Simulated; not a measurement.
# Electronic density of states of Cu₃Sb

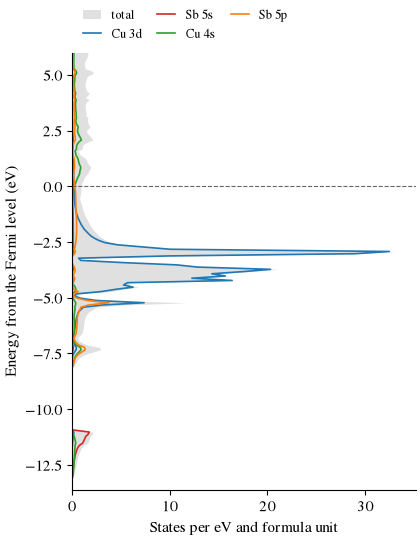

Cu₃Sb (space group Fm3̄m, No. 225), a = 6.226 Å. Computed with r²SCAN (a plane-wave cutoff of 500 eV and 10 × 10 × 10 k-points); the density of states was taken on 14 × 14 × 14 k-points. Zero is the Fermi level. Much of the empty weight without a curve is what the projection leaves unassigned; the run counts them as Cu 4p, though other empty shells have a part in them.

At the Fermi level lie 0.92 states per eV and formula unit, a mix of Sb 5p (33 %), Cu 4s (29 %) and Cu 3d (24 %). From the Fermi level filled states run without a break down to −8.1 eV; the lowest 1 eV of this range is a mix of Sb 5p (47 %), Cu 4s (34 %) and Cu 3d (14 %). In the bands from −8.1 to 0 eV the Cu 3d states hold 9.8 electrons per atom, on average at −3.6 eV. The tallest filled peak in the plot stands near −2.9 eV and is almost purely Cu 3d (97 %).

Spin–orbit coupling is left out; with Sb it would split and shift some states. The structure is taken as given: this run doesn't tell whether it is the form that the compound takes at room conditions.

Run time: 5.2 s on 4 threads of AMD EPYC 9R45 (Zen 5), shared host (SCF, states at listed k-points, bands and DOS, r2SCAN, Cu3Sb, 4 atoms, k-mesh 10×10×10, cutoff 500 eV, dense mesh 14×14×14).
